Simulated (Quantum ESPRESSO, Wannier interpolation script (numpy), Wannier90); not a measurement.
# Spin Hall response of HfC, part 2 of 2

How well does HfC turn a charge current into a spin current?

Quantum ESPRESSO and Wannier90; PBE, plane waves, spinors with spin–orbit coupling; Wannier interpolation.

So far. Step 2 (SCF on spinors): The run, held to time reversal, converged; its Fermi energy lies at 15.54 eV on this program's zero.

## Step 7: Check of the interpolation

Level of this step: PBE plane-wave DFT on spinors with spin-orbit coupling, PseudoDojo norm-conserving fully relativistic potentials; Wannier interpolation (Wannier90).

Before any sum the model is held against the path.

w.win reads:

```
(the same file with)
geninterp = true
```

Started as:

```bash
> OMP_NUM_THREADS=1 postw90.x w > geninterp.out
```

The program printed:

```text
[excerpt: banners, tables of k-points and intermediate centres left out]
                                    SYSTEM
                                    ------
                              Lattice Vectors (Ang)
                    a_1     0.000000   2.317139   2.317139
                    a_2     2.317139   0.000000   2.317139
                    a_3     2.317139   2.317139   0.000000
                   Unit Cell Volume:      24.88205  (Ang^3)
                        Reciprocal-Space Vectors (Ang^-1)
                    b_1    -1.355807   1.355807   1.355807
                    b_2     1.355807  -1.355807   1.355807
                    b_3     1.355807   1.355807  -1.355807
 *----------------------------------------------------------------------------*
 |   Site       Fractional Coordinate          Cartesian Coordinate (Ang)     |
 +----------------------------------------------------------------------------+
 | hf   1   0.00000   0.00000   0.00000   |    0.00000   0.00000   0.00000    |
 | c    1   0.50000   0.50000   0.50000   |    2.31714   2.31714   2.31714    |
 *----------------------------------------------------------------------------*
 *-------------------------------- POSTW90 -----------------------------------*
 |  Number of Wannier Functions               :                26             |
 |  Number of electrons per state             :                 1             |
 |  Scissor shift applied to conduction bands :             0.000             |
 |  Number of valence bands                   :       not defined             |
 |  Fermi energy (eV)                         :             0.000             |
 |  Output verbosity (1=low, 5=high)          :                 1             |
 |  Timing Level (1=low, 5=high)              :                 1             |
[... cut ...]
 |  Global interpolation k-points defined     :                 F             |
 *----------------------------------------------------------------------------*
 *----------------------------------------------------------------------------*
 *------------------------Generic Band Interpolation--------------------------*
 |  Compute Properties at given k-points      :                 T             |
 |  Calculate band gradients                  :                 F             |
 |  Write data into a single file             :                 T             |
 *----------------------------------------------------------------------------*
 *---------------------------------- K-MESH ----------------------------------*
 +----------------------------------------------------------------------------+
 |                    Distance to Nearest-Neighbour Shells                    |
 |                    ------------------------------------                    |
 |          Shell             Distance (Ang^-1)          Multiplicity         |
 |          -----             -----------------          ------------         |
 +----------------------------------------------------------------------------+
 | The b-vectors are chosen automatically                                     |
 | The following shells are used:                       1                     |
 +----------------------------------------------------------------------------+
 |                        Shell   # Nearest-Neighbours                        |
 |                        -----   --------------------                        |
 |                          1               8                                 |
 +----------------------------------------------------------------------------+
 | Completeness relation is fully satisfied [Eq. (B1), PRB 56, 12847 (1997)]  |
 +----------------------------------------------------------------------------+
 |                  b_k Vectors (Ang^-1) and Weights (Ang^2)                  |
 |                  ----------------------------------------                  |
 |            No.         b_k(x)      b_k(y)      b_k(z)        w_b           |
 |            ---        --------------------------------     --------        |
 +----------------------------------------------------------------------------+
 |                           b_k Directions (Ang^-1)                          |
 |                           -----------------------                          |
 |            No.           x           y           z                         |
 |            ---        --------------------------------                     |
 +----------------------------------------------------------------------------+
 Reading restart information from file w.chk :
 written on   at 23:58:26 ... done
 *---------------------------------------------------------------------------*
 |                      Generic Band Interpolation routines                  |
 *---------------------------------------------------------------------------*
 |                                All done.                                  |
 *---------------------------------------------------------------------------*
 *===========================================================================*
 *===========================================================================*
 All done: postw90 exiting
```

Wannier model against the run's bands. The electronic bands at the labelled points (eV, zero at the Fermi level; # counts the bands kept):

| point | #1 | #2 | #3 | #4 | #5 | #6 | #7 | #8 |
| --- | --- | --- | --- | --- | --- | --- | --- | --- |
| Γ | 0.93 | 0.93 | 1.13 | 1.13 | 1.13 | 1.13 | 1.35 | 1.35 |
| X | -2.60 | -2.60 | -1.78 | -1.78 | -0.17 | -0.17 | 0.20 | 0.20 |
| U | -3.56 | -3.56 | -2.68 | -2.68 | -1.58 | -1.58 | 1.71 | 1.71 |
| K | -3.56 | -3.56 | -2.68 | -2.68 | -1.58 | -1.58 | 1.71 | 1.71 |
| Γ | 0.93 | 0.93 | 1.13 | 1.13 | 1.13 | 1.13 | 1.35 | 1.35 |
| L | -6.10 | -6.10 | -3.03 | -3.03 | -2.94 | -2.94 | 5.51 | 5.51 |

The same for DFT:

| point | #1 | #2 | #3 | #4 | #5 | #6 | #7 | #8 |
| --- | --- | --- | --- | --- | --- | --- | --- | --- |
| Γ | 0.93 | 0.93 | 1.13 | 1.13 | 1.13 | 1.13 | 1.35 | 1.35 |
| X | -2.64 | -2.64 | -1.75 | -1.75 | -0.18 | -0.18 | 0.17 | 0.17 |
| U | -3.55 | -3.55 | -2.67 | -2.67 | -1.58 | -1.58 | 1.66 | 1.66 |
| K | -3.55 | -3.55 | -2.67 | -2.67 | -1.58 | -1.58 | 1.66 | 1.66 |
| Γ | 0.93 | 0.93 | 1.13 | 1.13 | 1.13 | 1.13 | 1.35 | 1.35 |
| L | -6.14 | -6.14 | -3.02 | -3.02 | -2.94 | -2.94 | 5.40 | 5.40 |

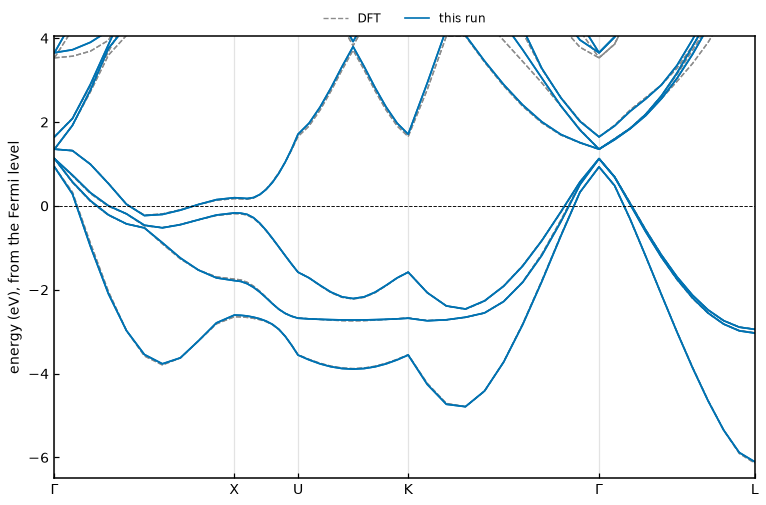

Electronic bands along the path; dashed: DFT.

Numbers from this step:

- miss along the path near the Fermi energy, r.m.s.: 0.0161 eV
- miss along the path near the Fermi energy, largest: 0.0781 eV

## Step 8: Sums over the zone

The spin Berry curvature peaks sharply where spin–orbit coupling splits states near the Fermi energy, so the sum is repeated on finer meshes, and a temperature smooths the occupation step.

A script takes Wannier90's subspace and gauge as they are, with no iterations of its own, and reads the exact spin matrices. Pairs of states closer than 0.02 eV are damped in the spin and orbital sums (the key broadening serves the optics alone). Meshes are rounded to multiples of the Wannier mesh, and the results are averaged over the point group, which imposes its zeros and equalities. 

berry.in reads:

```
seed = w
model = wannier90
reduce_mesh = true
fermi_energy = 15.54136
temperature = 300
threads = 4
electrons = 8
meshes = 35 35 35  80 80 80  115 115 115
outer_window = 3.03 56.07
frozen_window = 3.03 18.54
broadening = 0.05
```

Started as:

```bash
> python berry.py berry.in
```

The program printed:

```text
Wannier interpolation of Berry-phase quantities

 bands 54, functions 26, k-points 125 (5 5 5), neighbours 8
 states in the outer window: 46 to 52; frozen: 8 to 14
 subspace: Omega_I = 21.3855 A^2 [...]; least singular value of the projections 3.21e-02; [...]; share on the trial orbitals 0.9659
 total spread 38.0546 A^2
   n      centre (A)                     spread (A^2)
   1    0.0000    0.0000    0.0000     2.3104
   2    0.0000    0.0000    0.0000     2.3104
   3    0.0000    0.0000    0.0000     2.4741
   4    0.0000    0.0000    0.0000     2.4741
   5    0.0000    0.0000    0.0000     2.4742
   6    0.0000    0.0000    0.0000     2.4742
[...]
sums are averaged over 96 operations of the point group (48 with time reversal)
 Fermi level of the model for 8 electrons at 300 K: 15.6510 eV (+110 meV from the typed one)
 model ready after 6 s

 anomalous Hall conductivity at the Fermi level (S/cm)
   mesh            T = 0: yz          zx          xy    |  T: yz          zx          xy       seconds   points summed
   35   35   35          0.0         0.0         0.0  |         0.0         0.0         0.0      15.0     42875
   80   80   80          0.0         0.0         0.0  |         0.0         0.0         0.0       6.5     18125
  115  115  115          0.0         0.0         0.0  |         0.0         0.0         0.0      15.8     45500
 mesh 35 35 35: spin Hall z:xy x:yz y:zx    -566.1    -566.1    -566.1; orbital     640.9     640.9     640.9; Nernst   0.000   0.000   0.000
 mesh 80 80 80: spin Hall z:xy x:yz y:zx    -565.9    -565.9    -565.9; orbital     640.1     640.1     640.1; Nernst   0.000   0.000   0.000
 mesh 115 115 115: spin Hall z:xy x:yz y:zx    -565.8    -565.8    -565.8; orbital     639.8     639.8     639.8; Nernst   0.000   0.000   0.000
 largest part removed by the averaging on the shifted mesh 35 35 35 (noise of model and mesh): ahc 0, shc 2, ohc 19

 at the Fermi level, T = 300 K: states below 8.000, density of states 0.269 /eV a cell
[...]
plasma energies xx yy zz (eV):    3.275    3.275    3.275
[...]
spin Hall conductivity ((hbar/e) S/cm); rows current, columns field
   x         0.0        0.0        0.0
             0.0        0.0     -565.8
             0.0      565.8        0.0
   y         0.0        0.0      565.8
             0.0        0.0        0.0
          -565.8        0.0        0.0
   z         0.0     -565.8        0.0
           565.8        0.0        0.0
             0.0        0.0        0.0
 orbital (atom-centred) Hall conductivity ((hbar/e) S/cm); rows current, columns field
   x         0.0        0.0        0.0
             0.0        0.0      639.8
             0.0     -639.8        0.0
   y         0.0        0.0     -639.8
             0.0        0.0        0.0
           639.8        0.0        0.0
   z         0.0      639.8        0.0
          -639.8        0.0        0.0
             0.0        0.0        0.0
[...]
done after 43 s
```

Elapsed: 43 s, on 4 threads; peak memory 0.35 GiB.

Counting electrons on the dense mesh moves the Fermi energy by +110 meV from the typed one; the mesh and smearing of the self-consistent run and the miss of the model all enter. All sums of the script use the moved value.

The model follows the run's bands within 1.5 eV of the Fermi energy to 16 meV r.m.s. and 78 meV at worst, inside the 50 and 400 meV that were set as limits.

On the meshes from coarse to fine the spin Hall component z:xy at 300 K reads -566, -566 and -566 (hbar/e) S/cm. The last step changes it by under 1 %, so at the Fermi energy the sum has settled for this model.

T = 300 K, mesh [115, 115, 115]. The spin Hall conductivity, z:xy = x:yz = y:zx by shift of the Fermi energy, zero at the neutral filling:

| shift of the Fermi energy (eV) | spin Hall conductivity, z:xy = x:yz = y:zx ((hbar/e) S/cm) |
| --- | --- |
| -1.4 | -17.5 |
| -1.2 | -45.0 |
| -1.0 | -97.2 |
| -0.8 | -202 |
| -0.6 | -558 |
| -0.4 | -933 |
| -0.2 | -829 |
| 0.0 | -566 |
| 0.2 | -287 |
| 0.4 | -178 |
| 0.6 | -117 |
| 0.8 | -106 |
| 1.0 | -112 |
| 1.2 | -107 |
| 1.4 | -63.1 |

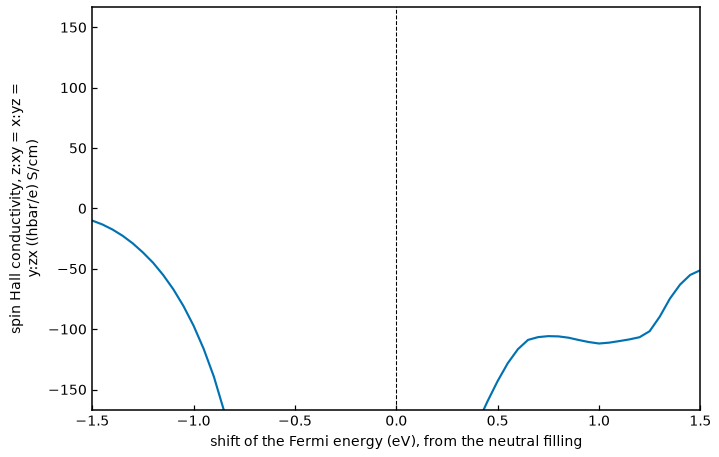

Spin Hall conductivity, z:xy = x:yz = y:zx against shift of the Fermi energy.

Lorentzian half width 0.05 eV; sound only where both levels lie in the frozen window. Interband conductivity, Re xx = Re yy = Re zz against photon energy:

| photon energy (eV) | interband conductivity, Re xx = Re yy = Re zz (S/cm) |
| --- | --- |
| 0.0000 | 409 |
| 0.2500 | 962 |
| 0.5000 | 2596 |
| 0.7500 | 3779 |
| 1.0000 | 3846 |
| 1.2500 | 3736 |
| 1.5000 | 3751 |
| 1.7500 | 3890 |
| 2.0000 | 4457 |
| 2.2500 | 4427 |
| 2.5000 | 4360 |
| 2.7500 | 4354 |
| 3.0000 | 4325 |
| 3.2500 | 4342 |
| 3.5000 | 4324 |
| 3.7500 | 4394 |
| 4.0000 | 4569 |
| 4.2500 | 4748 |
| 4.5000 | 5038 |
| 4.7500 | 5189 |
| 5.0000 | 5413 |
| 5.2500 | 5807 |
| 5.5000 | 5834 |
| 5.7500 | 6171 |
| 6.0000 | 6119 |

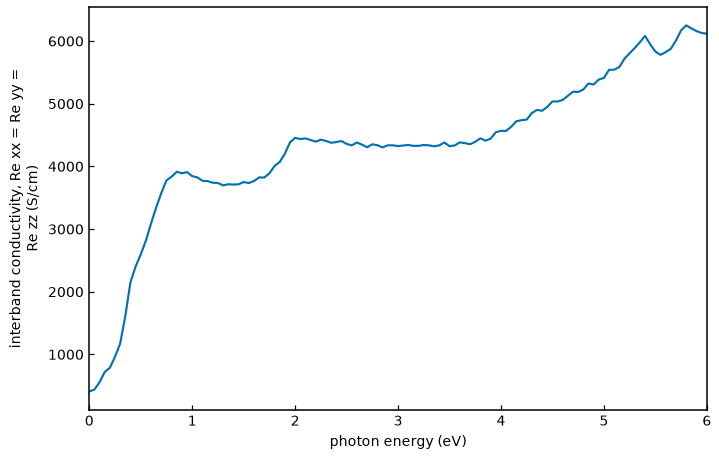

Interband conductivity, Re xx = Re yy = Re zz, plotted against photon energy.

## Step 9: Spin Hall conductivity by postw90

postw90 gives one component by its own formula, as a check of size and sign.

w.win reads:

```
(the same file with)
berry = true
berry_task = shc
shc_method = qiao
berry_kmesh = 20 20 20
shc_alpha = 1
shc_beta = 2
shc_gamma = 3
kubo_adpt_smr = false
kubo_smr_fixed_en_width = 0.05
fermi_energy_min = 14.5414
fermi_energy_max = 16.5414
fermi_energy_step = 0.1
```

Started as:

```bash
> OMP_NUM_THREADS=1 mpirun -n 4 postw90.x w > shc.out
```

The program printed:

```text
[excerpt: banners, tables of k-points and intermediate centres left out]
                                    SYSTEM
                                    ------
                              Lattice Vectors (Ang)
                    a_1     0.000000   2.317139   2.317139
                    a_2     2.317139   0.000000   2.317139
                    a_3     2.317139   2.317139   0.000000
                   Unit Cell Volume:      24.88205  (Ang^3)
                        Reciprocal-Space Vectors (Ang^-1)
                    b_1    -1.355807   1.355807   1.355807
                    b_2     1.355807  -1.355807   1.355807
                    b_3     1.355807   1.355807  -1.355807
 *----------------------------------------------------------------------------*
 |   Site       Fractional Coordinate          Cartesian Coordinate (Ang)     |
 +----------------------------------------------------------------------------+
 | hf   1   0.00000   0.00000   0.00000   |    0.00000   0.00000   0.00000    |
 | c    1   0.50000   0.50000   0.50000   |    2.31714   2.31714   2.31714    |
 *----------------------------------------------------------------------------*
 *-------------------------------- POSTW90 -----------------------------------*
 |  Number of Wannier Functions               :                26             |
 |  Number of electrons per state             :                 1             |
 |  Scissor shift applied to conduction bands :             0.000             |
 |  Number of valence bands                   :       not defined             |
 |  Fermi energy     :      21 steps from   14.541 to   16.541 eV             |
 |  Output verbosity (1=low, 5=high)          :                 1             |
 |  Timing Level (1=low, 5=high)              :                 1             |
[... cut ...]
 +----------------------------------------------------------------------------+
 | Completeness relation is fully satisfied [Eq. (B1), PRB 56, 12847 (1997)]  |
 +----------------------------------------------------------------------------+
 |                  b_k Vectors (Ang^-1) and Weights (Ang^2)                  |
 |                  ----------------------------------------                  |
 |            No.         b_k(x)      b_k(y)      b_k(z)        w_b           |
 |            ---        --------------------------------     --------        |
 +----------------------------------------------------------------------------+
 |                           b_k Directions (Ang^-1)                          |
 |                           -----------------------                          |
 |            No.           x           y           z                         |
 |            ---        --------------------------------                     |
 +----------------------------------------------------------------------------+
 Reading restart information from file w.chk :
 written on   at 23:58:26 ... done
 Reading overlaps from w.mmn in get_AA_R
 Reading spin matrices from w.spn in get_SS_R : Created
 Reading spin matrices from w.spn in get_SHC_R : Created
 Reading overlaps from w.mmn in get_SHC_R
 Properties calculated in module  b e r r y
   * Spin Hall Conductivity
     Qiao's SHC (Phys.Rev.B 98.214402)
     Fermi energy scan
 Calculation started
   k-points       wall      diff
 Interpolation grid: 20 20 20
 Using fixed smearing
       fixed smearing width    0.050 eV
 Output data files related to Spin Hall conductivity:
   * w-shc-fermiscan.dat
 All done: postw90 exiting
```

T = 0 K, mesh [20, 20, 20]. Table of spin Hall conductivity, z:xy by shift of the Fermi energy, zero at the Fermi energy typed for the model:

| shift of the Fermi energy (eV) | spin Hall conductivity, z:xy ((hbar/e) S/cm) |
| --- | --- |
| -1.000 | -42.2 |
| -0.900 | -64.5 |
| -0.800 | -87.7 |
| -0.700 | -139 |
| -0.600 | 26.2 |
| -0.500 | -1323 |
| -0.400 | -797 |
| -0.300 | -869 |
| -0.200 | -829 |
| -0.100 | -760 |
| 0.000 | -698 |
| 0.100 | -562 |
| 0.200 | -412 |
| 0.300 | -182 |
| 0.400 | -172 |
| 0.500 | -134 |
| 0.600 | -113 |
| 0.700 | -131 |
| 0.800 | -89.6 |
| 0.900 | -71.1 |
| 1.000 | -73.8 |

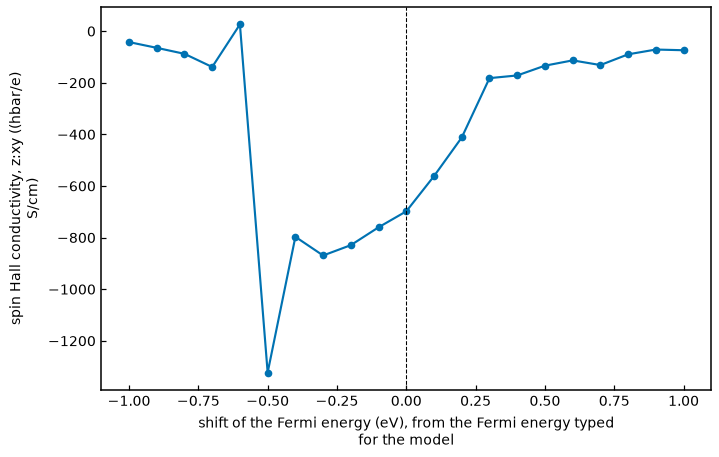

Spin Hall conductivity, z:xy, plotted against shift of the Fermi energy.

The scan is centred on the Fermi energy typed for the model. At zero temperature and on this coarse mesh it is a rough check: at zero shift it gives -698, and the dense sum at 300 K gave -566 for this component, at a Fermi energy moved by +110 meV. The two also damp close pairs of states differently (0.05 and 0.02 eV), which matters where spin–orbit splittings are that small.

## Step 10: Size in conductance quanta

The volume an atom is 12.44 Å³, and its cube root, d = 2.32 Å, serves as a length scale. One conductance quantum over that length gives (e²/h)/d = 3.874×10⁻⁵ S / 2.32×10⁻⁸ cm = 1670 S/cm. The computed -566 (ħ/e) × S/cm is -0.34 of that. For a sample with a resistivity of 50 μΩ cm (σ = 2×10⁴ S/cm, a value assumed for the example) the spin Hall angle, θ = (2e/ħ) σ_s/σ, would be 2 × -566/20000 = -5.7 %; authors who leave out the factor 2 quote half of that.

## Step 11: What came out

```json
{
  "spin Hall conductivity z:xy (spin:current,field) at 300 K": "-566 (hbar/e) S/cm",
  "Wannier functions": "26, miss along the path 16 meV r.m.s. near the Fermi energy"
}
```

**Reading.** The spin Hall conductivity z:xy is -566 (hbar/e) S/cm, a sizeable value. Within ±1.0 eV this spin Hall component is largest in size, about -960, with the Fermi energy shifted by -0.35 eV; away from zero shift the mesh wasn't checked. Only the intrinsic part is computed; wherever there are carriers, scattering adds side-jump and skew parts of either sign. The cell comes from a database of computed structures and need not be a phase that has been made.

[Logs and program files are shortened in this print: banners, set-up blocks, solver, clock and traceback lines can be left out without a mark of their own.]

[Logs are printed without paths, hosts, clocks, repeated set-up lines and the standing remarks that a program may print on its own settings, such as how far it seeks lower states.]

[Hosts, paths, dates, database ids (printed as entryN), source tags and the programs' standing remarks are cut or masked in the printed files.]

[Where a cell is said to come from a database of computed structures, the database is the Materials Project.]

[Lattice constants of own cells that a recipe calls measured were typed without a cited source.]

[This study's Quantum ESPRESSO runs used version 7.5.]
